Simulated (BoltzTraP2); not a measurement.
# MoSe₂: Seebeck coefficient across the gap

MoSe₂ in the hexagonal space group P6₃/mmc; a = 3.288 Å and c = 12.900 Å. Bands from the unnamed code with r²SCAN, interpolated and summed by BoltzTraP2 with a constant relaxation time.

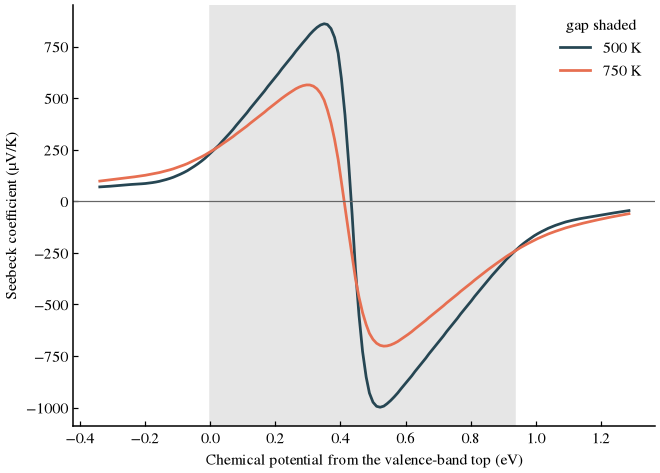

At 500 K S reaches 860 µV/K on the hole side of the gap and −998 µV/K on the electron side. It passes through zero at 0.43 eV, where the parts of holes and electrons cancel, close to the middle of the gap. The rule of Goldsmid and Sharp, E_g ≈ 2e|S|T at the largest |S|, gives 1.00 eV; the gap of these bands is 0.94 eV. r²SCAN tends to make gaps too small, and the peaks with them. The bands have no spin–orbit coupling, which in a crystal with Mo shifts and splits the band edges somewhat.

Values given without a source come from calculations.

Wall times in the study that this comes from, which may hold more runs than are used here (r2SCAN, MoSe2, 6 atoms), all on 4 threads of Arm Neoverse V2, shared host:

| program | run | k-mesh | cutoff | dense mesh | wall time |
| --- | --- | --- | --- | --- | --- |
| unnamed code | SCF | 9×9×2 | 500 eV | – | 4.8 s |
| unnamed code | SCF, dense-mesh levels and bands, from a saved state | 9×9×2 | 500 eV | 18×18×4 | 16 s |
| BoltzTraP2 | BoltzTraP2 interpolation and integration | – | – | 18×18×4 | 3.3 s |
